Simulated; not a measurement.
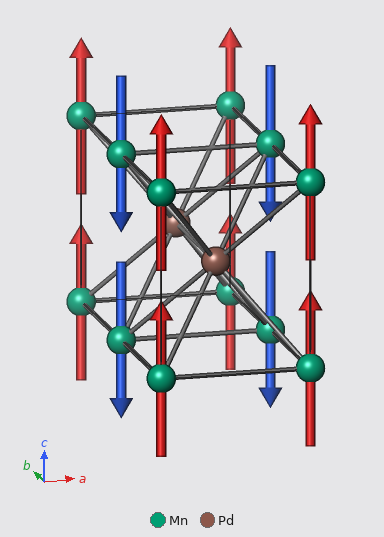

This ball-and-stick model is shown slightly off an axis. The wireframe shows the simulation cell. Arrows are the site magnetic moments above 0.25 μB; longer means larger, and red and blue are up and down (without spin-orbit coupling the axis itself is arbitrary).

This is the state reached for MnPd. Run with DFT PBE, scalar-relativistic, plane waves, PAW and these settings: a kinetic-energy cutoff of 420 eV, a 10×6×8 grid in reciprocal space, Gaussian smearing of 0.05 eV, collinear spins.

> Which kind of magnetic order is this?

Antiferromagnetic (within this cell). Site moments: 1 Mn +3.8 μB and 1 Mn −3.8 μB. The net spin moment of the whole cell is 0.0 μB.

The model was built from a structure as deposited in the Crystallography Open Database. Earlier steps of the study may have refined or changed the cell and positions. It was the input of a calculation with the program.

Time and hardware: the PBE single point behind this (4 atoms in its input) took 6.3 min of wall time on 4 threads of AMD EPYC 7R43 (Zen 3), with a peak memory of 1.7 GiB. The host was shared, and the program was a development build.
